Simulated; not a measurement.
Related calculations, starting from GaS (P6_3/mmc).

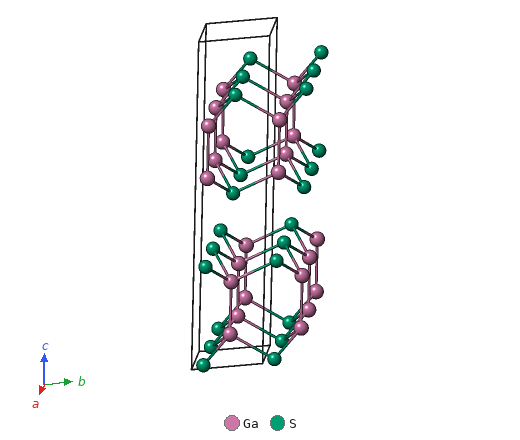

The structure (gallium pink, sulfur teal). 3×2×1 cells are drawn.

It takes space group P6_3/mmc (No. 194, hexagonal). Conventional cell: a = 3.585 Å, b = 3.585 Å, c = 15.500 Å, α = 90.00°, β = 90.00°, γ = 120.00°. Ga has 3 S at 2.34 Å and 1 Ga at 2.48 Å nearest. Nearest to S lie 3 Ga at 2.34 Å. Farther neighbours and most contacts between anions are not listed.

```xyz
8
Lattice="3.5850 0.0000 0.0000 -1.7925 3.1047 0.0000 0.0000 0.0000 15.5000" Properties=species:S:1:pos:R:3 pbc="T T T"
Ga    0.0000    2.0698    2.6350
Ga    1.7925    1.0349   10.3850
Ga    0.0000    2.0698    5.1150
Ga    1.7925    1.0349   12.8650
S     0.0000    2.0698    9.3000
S     1.7925    1.0349    1.5500
S     0.0000    2.0698   13.9500
S     1.7925    1.0349    6.2000
```

The cell and positions come from the Crystallography Open Database and are kept as given unless a step says otherwise. PAW set soft_2, made with PBE.

Gaps on one mesh (6×6×2 mesh, 719 empty bands, screening to 150 eV) as the start is changed. Program: an electronic-structure code.

```
           run  U (eV)  start gap (eV)  G0W0 gap (eV)
           PBE       0           1.576          2.415
 PBE+U(Ga-d,5)       5           1.574          2.416
PBE+U(Ga-d,10)      10           1.572          2.417
```

Q: Fit the last column against U by a straight line and predict the withheld run, PBE+U(Ga-d,1) (U = 1). How good is the prediction?

Least squares: the means are x = 5 and y = 2.416 eV; Σ(x − x̄)(y − ȳ) = 0.01039 and Σ(x − x̄)² = 50, so the slope is 0.0002077.

G0W0: 2.415 +0.00021 x eV, with an r.m.s. residual of 0.000 eV. It predicts 2.415 eV; the run gave 2.415 eV, a miss of +0.000 eV, 0 % of the range of the series. The prediction is good.

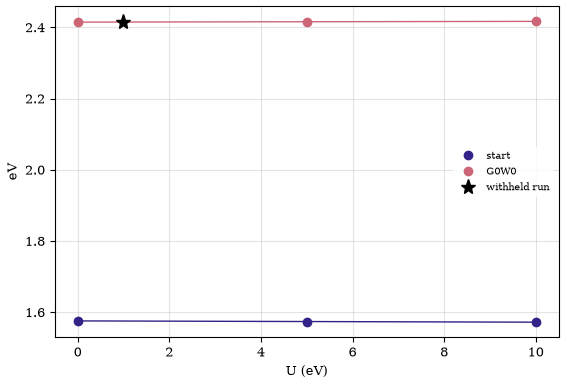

The fit and the withheld run.

The slopes are 0.000 (start) and 0.000 (G0W0) eV per unit.

Limits: not at the basis limit; no spin-orbit coupling.

Measured cost of this study's runs, whether or not they are used above (G0W0, GaS, 8 atoms, k-mesh 6×6×2, cutoff 420 eV, 719 empty bands, screening cutoff 150 eV, contour deformation), all on 1 × NVIDIA H100 80GB HBM3 (shared by up to 6 runs) with 3 threads of AMD EPYC 7R13 (Zen 3), shared host:

| level | runs | wall time |
| --- | --- | --- |
| PBE | 1 | 2 min |
| PBE+U | 3 | 95 s to 1.7 min each |

[Paths, hosts, dates, memory and timing lines, banners, echoed tables and standing remarks are left out of the program output.]

[Logs are printed without paths, hosts, clocks, repeated set-up lines and the standing remarks that a program may print on its own settings, such as how far it seeks lower states.]

[Runs of the session that timed out or met a known fault of the program may be left out.]

[Cells called generated may have been cut or substituted from an entry of the Crystallography Open Database or the Materials Project.]

[Hosts, paths, dates, database ids (printed as entryN), source tags and the programs' standing remarks are cut or masked in the printed files.]
